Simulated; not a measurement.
# Magnetic order in a calculation of MnCuO₂

Crednerite (MnCuO₂) in the monoclinic space group C2/m. Collinear spins, PBEsol+U. Arrows show the moments; their direction in space is only a way to draw them. Other atoms are drawn small. Thin lines mark a cell that repeats in the calculation.

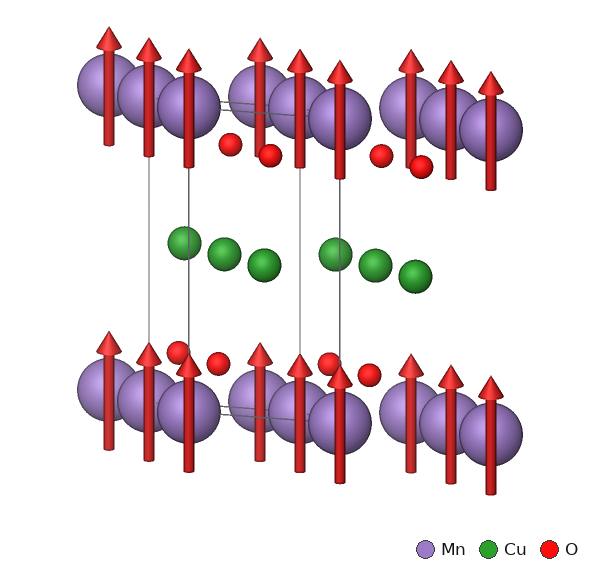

The Mn atoms carry 3.06 μB each, as the program attributes them to the atoms. The cell that ran holds one such atom, so the moments of all Mn atoms are parallel by construction. One run doesn't tell whether another order has a lower energy.

The run (SCF, PBEsol+U, spin-polarised, MnCuO2, 4 atoms, k-mesh 10×10×4, cutoff 420 eV) took 22 s on 2 threads of Arm Neoverse V1, shared host.
